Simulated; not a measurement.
Geometry relaxation, with input and output: Ga5NiBi3 (part 1 of 3)

- system: Ga5NiBi3 (9 atoms in the cell)
- method: DFT PBE, scalar-relativistic, plane waves, PAW, no spin polarisation

The structure derives from a Materials Project entry. It belongs to a series of runs on one base structure; here: Lu -> Bi on all its sites, cell and atoms relaxed. Figures and captions count atoms from 1; the log counts them from 0 in places.

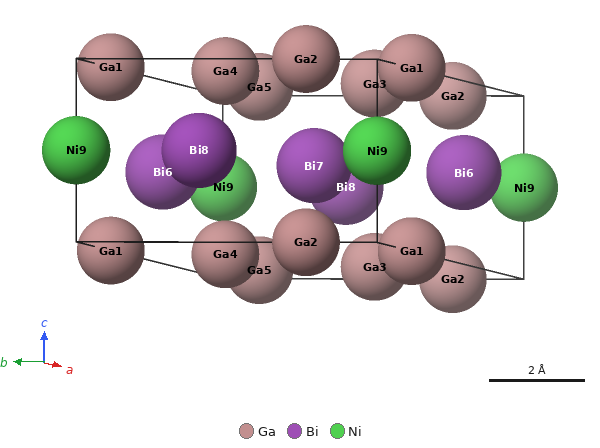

The input geometry (spheres-only view of the cell of the calculation, seen at an oblique angle; atoms are numbered from 1 in the order of the input). An atom can appear more than once, as a periodic image.

**Key numbers**

- outcome: converged
- space group (tolerance 0.01 Å): P-62m (189)
- electrons treated: 128
- free energy: −61944.3738 eV
- Fermi energy: 11.190 eV
- gap on the k-point mesh: none (metallic)
- pressure: −0.03 GPa
- final volume: 197.29 Å³
- largest force (length of the vector) at the end: 0.008 eV/Å
- final cell: a = 7.251 Å, b = 7.251 Å, c = 4.333 Å, α = 90.00°, β = 90.00°, γ = 120.00°
- hardware: 8 threads of Arm Neoverse V2, 24 GiB of memory available, shared host
- wall time: 46 s (CPU time 5.9 min)
- peak memory: 1.2 GiB

**Notes**

The run has no spin polarisation, so a magnetic state may lie lower. Spin–orbit coupling is left out, which matters for Bi.

**The input**
```yaml
crystal:
  lattice:
    - [6.3609022067, 2.7e-09, 0.0]
    - [-3.1804511057, 5.5087029007, 0.0]
    - [0.0, 0.0, 3.9135214872]
  atoms:
    - { symbol: Ga, position: [0.2361588901, 0.0, 0.0] }
    - { symbol: Ga, position: [0.0, 0.2361588901, 0.0] }
    - { symbol: Ga, position: [0.6666666667, 0.3333333333, 0.0] }
    - { symbol: Ga, position: [0.3333333333, 0.6666666667, 0.0] }
    - { symbol: Ga, position: [0.7638411099, 0.7638411099, 0.0] }
    - { symbol: Bi, position: [0.5913962412, 0.0, 0.5] }
    - { symbol: Bi, position: [0.4086037588, 0.4086037588, 0.5] }
    - { symbol: Bi, position: [0.0, 0.5913962412, 0.5] }
    - { symbol: Ni, position: [0.0, 0.0, 0.5] }
basis:
  ecutwfc: 420
kpoints:
  mp_grid: { grid: [6, 6, 6] }
hamiltonian:
  xc: pbe
scf:
  occupations: { method: gaussian, width: 0.1 }
output:
  forces: true
  stress: true
  eigenvalues: true
relax:
  adjacent_minimum: "off"
  f_tol: 0.05
  max_steps: 50
  cell: { stress_tol: 0.5 }
```

Command:
```bash
dft run input.yaml --threads 8 --pin off --max-ram 14336MiB --backend cpu --events-out ev --progress --plain --runs-dir out
```

**Log**
```
Engine: dft, aarch64-unknown-linux-gnu
Pseudopotentials: kind: paw
Pseudopotential: Ga, paw, valence charge 13, recommended cutoff 420 eV (normal), Ga.paw
Pseudopotential: Bi, paw, valence charge 15, recommended cutoff 420 eV (normal), Bi.paw
Pseudopotential: Ni, paw, valence charge 18, recommended cutoff 420 eV (normal), Ni.paw
Functional definition: PBE
  parameter kappa = 0.804
  parameter beta = 0.06672455060314922
  exchange = pbe_x(kappa = kappa, mu = beta*pi^2/3)
  correlation = pbe_c(beta = beta)
Crystal: 9 atoms, lattice volume = 137.131 Å³
Basis set: ecut = 420 eV, 2713 PW (Γ), exchange–correlation on 90×90×54 points (8 copies of the dense FFT grid, shifted against one another)
Bands: 77, of which v1, the nominal top of the filled ones, is band 64 counted from 1 (63 counted from 0)
Symmetry: 12 space group operations
Space group: P-62m (ITA 189), of the structure as read, at distance tolerance 5.2e-5 Å
k-points: 28 of 216 (time reversal used)
Non-local potential: Ga, projectors of the file, l = 0: 2, l = 1: 2, l = 2: 3, l = 3: 1
Non-local potential: Bi, projectors of the file, l = 0: 2, l = 1: 2, l = 2: 2, l = 3: 2
Non-local potential: Ni, projectors of the file, l = 0: 3, l = 1: 2, l = 2: 3, l = 3: 1
PAW form: soft (Blöchl's): semilocal exchange-correlation on the pseudo side does not see the compensation charge
PAW one-centre angular grid: Ga, 590 points (default); XC on 64 Gauss nodes
PAW one-centre angular grid: Bi, 590 points (default); XC on 64 Gauss nodes
PAW one-centre angular grid: Ni, 590 points (default); XC on 64 Gauss nodes
Initial density: superposition of atomic densities (neutral atoms: chi_scale 0, normalization atom), corrected by the library's trained network
Initial wavefunctions: pseudopotential atomic-orbital guess
Functional: x = pbe(κ = 0.804, μ = 0.2195149727645171), c = pbe(β = 0.06672455060314922)
SCF iter   1: F=—  HF=-61937.751248 eV  |F-HF|=—  |Δ(HF+E_count)|=         —  Δρ=3.24e-3  dr2=1.39e-2  ethr=1.77e-3  ⟨swp⟩=6.5  Hψ=8239  notcnv=0  defer=23
preconditioner: auto → Kerker (q_TF=auto, 2.697 Å⁻¹)  [metal: Δε(μ)=0.071 eV  Ē_g=17.910 eV  σ=0.100 eV  W_gap=0.34  n_scr=44 (ndim 8)  ℏωp=34.7 eV  f_vac=0.000  D(μ)=1.70/eV (n_scr^D=6)]
SCF iter   2: F=—  HF=-61937.751783 eV  |F-HF|=—  |Δ(HF+E_count)|=   5.35e-4  Δρ=1.83e-3  dr2=5.70e-3  ethr=1.09e-5  ⟨swp⟩=2.1  Hψ=4098  notcnv=0  defer=29
SCF iter   3: F=—  HF=-61937.751375 eV  |F-HF|=—  |Δ(HF+E_count)|=   4.08e-4  Δρ=6.06e-4  dr2=7.11e-4  ethr=4.45e-6  ⟨swp⟩=2.0  Hψ=2465  notcnv=0  defer=29
SCF iter   4: F=—  HF=-61937.751210 eV  |F-HF|=—  |Δ(HF+E_count)|=   1.65e-4  Δρ=2.11e-4  dr2=7.16e-5  ethr=5.55e-7  ⟨swp⟩=2.0  Hψ=3329  notcnv=0  defer=29
SCF iter   5: F=—  HF=-61937.751179 eV  |F-HF|=—  |Δ(HF+E_count)|=   3.11e-5  Δρ=1.11e-4  dr2=1.56e-5  ethr=5.60e-8  ⟨swp⟩=2.0  Hψ=3249  notcnv=0  defer=29
SCF iter   6: F=—  HF=-61937.751177 eV  |F-HF|=—  |Δ(HF+E_count)|=   1.89e-6  Δρ=3.88e-5  dr2=2.52e-6  ethr=1.22e-8  ⟨swp⟩=2.0  Hψ=3254  notcnv=0  defer=29
SCF iter   7: F=—  HF=-61937.751177 eV  |F-HF|=—  |Δ(HF+E_count)|=   4.41e-7  Δρ=1.14e-5  dr2=2.47e-7  ethr=1.97e-9  ⟨swp⟩=2.0  Hψ=3292  notcnv=0  defer=29
SCF iter   8: F=—  HF=-61937.751177 eV  |F-HF|=—  |Δ(HF+E_count)|=   1.73e-8  Δρ=6.38e-6  dr2=3.88e-8  ethr=7.81e-11  ⟨swp⟩=10.4  Hψ=10534  notcnv=0
SCF iter   9: F=-61937.751177 eV  HF=-61937.751177 eV  |F-HF|=3.26e-9  |Δ(HF+E_count)|=   5.22e-8  Δρ=2.43e-6  dr2=7.99e-9  ethr=3.03e-11  ⟨swp⟩=4.1  Hψ=6755  notcnv=0
SCF 1 converged in 9 iterations: F = -61937.751177 eV  dr2 = 7.99e-9
  greatest PAW one-centre occupation: 1.001 electrons in one spin orbital (limit 2), on the Ni atom at site 8 (counted from 0), in its partial waves of l = 1
relax step   1: F+E_penalty+E_count = -61937.75117665 eV  Δ(F+E_penalty+E_count) = +0.000e0 eV  max|allowed force component| = 1.076e0 eV/Å  Δτ_max = 0.0000 Å  P = +49.279 GPa  Ω = 137.131 Å³  (9 SCF iters, dr2 threshold 1.00e-7 eV, accepted)
Crystal: 9 atoms, lattice volume = 156.869 Å³
Basis set: ecut = 420 eV, 3037 PW (Γ), exchange–correlation on 90×90×54 points (8 copies of the dense FFT grid, shifted against one another)
Initial density: handed on by an earlier stage of this run
Initial wavefunctions: those handed on with the density
iter 1 solved again at ethr=5.15e-4 eV; its pass at ethr=3.10e-3 eV (dr2=6.59e-1 eV) is discarded
SCF iter   1: F=—  HF=-61942.150355 eV  |F-HF|=—  |Δ(HF+E_count)|=         —  Δρ=1.67e-2  dr2=6.61e-1  ethr=5.15e-4  ⟨swp⟩=2.0  Hψ=13786  notcnv=0
preconditioner: auto → Kerker (q_TF=auto, 2.637 Å⁻¹)  [metal: Δε(μ)=0.027 eV  Ē_g=17.299 eV  σ=0.100 eV  W_gap=0.15  n_scr=44 (ndim 8)  ℏωp=32.5 eV  f_vac=0.000  D(μ)=1.43/eV (n_scr^D=6)]
SCF iter   2: F=—  HF=-61942.107646 eV  |F-HF|=—  |Δ(HF+E_count)|=   4.27e-2  Δρ=7.82e-3  dr2=2.17e-1  ethr=5.15e-4  ⟨swp⟩=1.9  Hψ=2298  notcnv=0
SCF iter   3: F=—  HF=-61942.077868 eV  |F-HF|=—  |Δ(HF+E_count)|=   2.98e-2  Δρ=3.34e-3  dr2=2.92e-2  ethr=1.70e-4  ⟨swp⟩=1.7  Hψ=2221  notcnv=0
SCF iter   4: F=—  HF=-61942.074824 eV  |F-HF|=—  |Δ(HF+E_count)|=   3.04e-3  Δρ=1.14e-3  dr2=1.87e-3  ethr=2.28e-5  ⟨swp⟩=2.0  Hψ=3725  notcnv=0
SCF iter   5: F=—  HF=-61942.074109 eV  |F-HF|=—  |Δ(HF+E_count)|=   7.15e-4  Δρ=3.82e-4  dr2=2.46e-4  ethr=1.46e-6  ⟨swp⟩=2.0  Hψ=3509  notcnv=0
SCF iter   6: F=—  HF=-61942.074023 eV  |F-HF|=—  |Δ(HF+E_count)|=   8.61e-5  Δρ=1.02e-4  dr2=3.21e-5  ethr=1.92e-7  ⟨swp⟩=2.0  Hψ=3216  notcnv=0
SCF iter   7: F=—  HF=-61942.074025 eV  |F-HF|=—  |Δ(HF+E_count)|=   2.73e-6  Δρ=4.37e-5  dr2=2.69e-6  ethr=2.51e-8  ⟨swp⟩=2.0  Hψ=3304  notcnv=0
SCF iter   8: F=-61942.074023 eV  HF=-61942.074024 eV  |F-HF|=6.70e-7  |Δ(HF+E_count)|=   1.32e-6  Δρ=1.62e-5  dr2=2.41e-7  ethr=7.03e-10  ⟨swp⟩=10.3  Hψ=12164  notcnv=0
SCF 2 converged in 8 iterations: F = -61942.074023 eV  dr2 = 2.41e-7
relax step   2: F+E_penalty+E_count = -61942.07402334 eV  Δ(F+E_penalty+E_count) = -4.323e0 eV  max|allowed force component| = 6.694e-1 eV/Å  Δτ_max = 0.0459 Å  P = +21.754 GPa  Ω = 156.869 Å³  energy of the carried Pulay correction = -9.689e-3 eV  (8 SCF iters, dr2 threshold 9.00e-7 eV, accepted)
Crystal: 9 atoms, lattice volume = 176.761 Å³
Basis set: ecut = 420 eV, 3477 PW (Γ), exchange–correlation on 90×90×54 points (8 copies of the dense FFT grid, shifted against one another)
iter 1 solved again at ethr=6.14e-4 eV; its pass at ethr=3.10e-3 eV (dr2=7.86e-1 eV) is discarded
SCF iter   1: F=—  HF=-61943.970224 eV  |F-HF|=—  |Δ(HF+E_count)|=         —  Δρ=1.74e-2  dr2=8.08e-1  ethr=6.14e-4  ⟨swp⟩=1.8  Hψ=12824  notcnv=0
preconditioner: auto → Kerker (q_TF=auto, 2.585 Å⁻¹)  [metal: Δε(μ)=0.092 eV  Ē_g=16.786 eV  σ=0.100 eV  W_gap=0.48  n_scr=56 (ndim 8)  ℏωp=30.6 eV  f_vac=0.000  D(μ)=1.13/eV (n_scr^D=6)]
SCF iter   2: F=—  HF=-61943.924738 eV  |F-HF|=—  |Δ(HF+E_count)|=   4.55e-2  Δρ=8.27e-3  dr2=2.66e-1  ethr=6.14e-4  ⟨swp⟩=1.8  Hψ=2242  notcnv=0
SCF iter   3: F=—  HF=-61943.893224 eV  |F-HF|=—  |Δ(HF+E_count)|=   3.15e-2  Δρ=2.88e-3  dr2=2.77e-2  ethr=2.08e-4  ⟨swp⟩=1.6  Hψ=2586  notcnv=0
SCF iter   4: F=—  HF=-61943.891390 eV  |F-HF|=—  |Δ(HF+E_count)|=   1.83e-3  Δρ=5.21e-4  dr2=3.80e-4  ethr=2.16e-5  ⟨swp⟩=2.3  Hψ=3509  notcnv=0
SCF iter   5: F=—  HF=-61943.891263 eV  |F-HF|=—  |Δ(HF+E_count)|=   1.27e-4  Δρ=3.89e-4  dr2=2.36e-4  ethr=2.97e-7  ⟨swp⟩=3.1  Hψ=4474  notcnv=0
SCF iter   6: F=—  HF=-61943.891117 eV  |F-HF|=—  |Δ(HF+E_count)|=   1.46e-4  Δρ=9.23e-5  dr2=2.97e-5  ethr=1.85e-7  ⟨swp⟩=2.1  Hψ=3430  notcnv=0
SCF iter   7: F=—  HF=-61943.891119 eV  |F-HF|=—  |Δ(HF+E_count)|=   2.18e-6  Δρ=4.13e-5  dr2=2.58e-6  ethr=2.32e-8  ⟨swp⟩=2.1  Hψ=3378  notcnv=0
SCF iter   8: F=-61943.891119 eV  HF=-61943.891119 eV  |F-HF|=3.61e-8  |Δ(HF+E_count)|=   2.71e-7  Δρ=8.75e-6  dr2=1.10e-7  ethr=7.03e-10  ⟨swp⟩=9.8  Hψ=11649  notcnv=0
SCF 3 converged in 8 iterations: F = -61943.891119 eV  dr2 = 1.10e-7
relax step   3: F+E_penalty+E_count = -61943.89111897 eV  Δ(F+E_penalty+E_count) = -1.817e0 eV  max|allowed force component| = 1.081e-1 eV/Å  Δτ_max = 0.1073 Å  P = +7.096 GPa  Ω = 176.761 Å³  energy of the carried Pulay correction = -1.823e-2 eV  (8 SCF iters, dr2 threshold 9.00e-7 eV, accepted)
Crystal: 9 atoms, lattice volume = 188.060 Å³
Basis set: ecut = 420 eV, 3669 PW (Γ), exchange–correlation on 90×90×54 points (8 copies of the dense FFT grid, shifted against one another)
iter 1 solved again at ethr=1.91e-4 eV; its pass at ethr=3.10e-3 eV (dr2=2.45e-1 eV) is discarded
SCF iter   1: F=—  HF=-61944.212161 eV  |F-HF|=—  |Δ(HF+E_count)|=         —  Δρ=9.41e-3  dr2=2.47e-1  ethr=1.91e-4  ⟨swp⟩=2.0  Hψ=11850  notcnv=0
preconditioner: auto → Kerker (q_TF=auto, 2.559 Å⁻¹)  [metal: Δε(μ)=0.047 eV  Ē_g=16.525 eV  σ=0.100 eV  W_gap=0.26  n_scr=56 (ndim 8)  ℏωp=29.7 eV  f_vac=0.000  D(μ)=1.68/eV (n_scr^D=6)]
SCF iter   2: F=—  HF=-61944.199501 eV  |F-HF|=—  |Δ(HF+E_count)|=   1.27e-2  Δρ=4.17e-3  dr2=7.47e-2  ethr=1.91e-4  ⟨swp⟩=1.0  Hψ=2156  notcnv=0
SCF iter   3: F=—  HF=-61944.191885 eV  |F-HF|=—  |Δ(HF+E_count)|=   7.62e-3  Δρ=1.41e-3  dr2=8.17e-3  ethr=5.83e-5  ⟨swp⟩=1.3  Hψ=2288  notcnv=0
SCF iter   4: F=—  HF=-61944.191309 eV  |F-HF|=—  |Δ(HF+E_count)|=   5.76e-4  Δρ=3.71e-4  dr2=1.87e-4  ethr=6.38e-6  ⟨swp⟩=2.0  Hψ=3552  notcnv=0
SCF iter   5: F=—  HF=-61944.190995 eV  |F-HF|=—  |Δ(HF+E_count)|=   3.14e-4  Δρ=1.89e-4  dr2=7.48e-5  ethr=1.46e-7  ⟨swp⟩=3.2  Hψ=4653  notcnv=0
SCF iter   6: F=—  HF=-61944.190984 eV  |F-HF|=—  |Δ(HF+E_count)|=   1.10e-5  Δρ=5.49e-5  dr2=1.67e-5  ethr=5.84e-8  ⟨swp⟩=2.0  Hψ=3772  notcnv=0
SCF iter   7: F=—  HF=-61944.190982 eV  |F-HF|=—  |Δ(HF+E_count)|=   1.89e-6  Δρ=1.69e-5  dr2=9.60e-7  ethr=1.30e-8  ⟨swp⟩=2.9  Hψ=3952  notcnv=0
SCF iter   8: F=-61944.190982 eV  HF=-61944.190982 eV  |F-HF|=1.93e-8  |Δ(HF+E_count)|=   4.59e-8  Δρ=5.08e-6  dr2=5.95e-8  ethr=7.03e-10  ⟨swp⟩=7.4  Hψ=9789  notcnv=0
SCF 4 converged in 8 iterations: F = -61944.190982 eV  dr2 = 5.95e-8
relax step   4: F+E_penalty+E_count = -61944.19098175 eV  Δ(F+E_penalty+E_count) = -2.999e-1 eV  max|allowed force component| = 8.096e-2 eV/Å  Δτ_max = 0.0330 Å  P = +1.446 GPa  Ω = 188.060 Å³  energy of the carried Pulay correction = -2.263e-2 eV  (8 SCF iters, dr2 threshold 9.00e-7 eV, accepted)
Crystal: 9 atoms, lattice volume = 191.427 Å³
Basis set: ecut = 420 eV, 3693 PW (Γ), exchange–correlation on 90×90×54 points (8 copies of the dense FFT grid, shifted against one another)
iter 1 solved again at ethr=2.07e-5 eV; its pass at ethr=3.10e-3 eV (dr2=2.65e-2 eV) is discarded
SCF iter   1: F=—  HF=-61944.212675 eV  |F-HF|=—  |Δ(HF+E_count)|=         —  Δρ=3.14e-3  dr2=2.68e-2  ethr=2.07e-5  ⟨swp⟩=2.2  Hψ=12438  notcnv=0
preconditioner: auto → Kerker (q_TF=auto, 2.551 Å⁻¹)  [metal: Δε(μ)=0.050 eV  Ē_g=16.460 eV  σ=0.100 eV  W_gap=0.26  n_scr=56 (ndim 8)  ℏωp=29.4 eV  f_vac=0.000  D(μ)=1.89/eV (n_scr^D=6)]
SCF iter   2: F=—  HF=-61944.211110 eV  |F-HF|=—  |Δ(HF+E_count)|=   1.56e-3  Δρ=1.31e-3  dr2=7.57e-3  ethr=2.07e-5  ⟨swp⟩=1.0  Hψ=2156  notcnv=0
SCF iter   3: F=—  HF=-61944.210326 eV  |F-HF|=—  |Δ(HF+E_count)|=   7.84e-4  Δρ=3.95e-4  dr2=7.87e-4  ethr=5.92e-6  ⟨swp⟩=1.7  Hψ=2525  notcnv=0
SCF iter   4: F=—  HF=-61944.210244 eV  |F-HF|=—  |Δ(HF+E_count)|=   8.12e-5  Δρ=1.39e-4  dr2=3.45e-5  ethr=6.15e-7  ⟨swp⟩=2.0  Hψ=3413  notcnv=0
SCF iter   5: F=—  HF=-61944.210216 eV  |F-HF|=—  |Δ(HF+E_count)|=   2.85e-5  Δρ=7.59e-5  dr2=1.11e-5  ethr=2.69e-8  ⟨swp⟩=2.0  Hψ=3736  notcnv=0
SCF iter   6: F=—  HF=-61944.210214 eV  |F-HF|=—  |Δ(HF+E_count)|=   1.88e-6  Δρ=2.85e-5  dr2=3.66e-6  ethr=8.70e-9  ⟨swp⟩=2.0  Hψ=3822  notcnv=0
SCF iter   7: F=-61944.210213 eV  HF=-61944.210214 eV  |F-HF|=2.43e-7  |Δ(HF+E_count)|=   4.35e-7  Δρ=9.09e-6  dr2=3.82e-7  ethr=7.03e-10  ⟨swp⟩=5.5  Hψ=10312  notcnv=0
SCF 5 converged in 7 iterations: F = -61944.210213 eV  dr2 = 3.82e-7
```
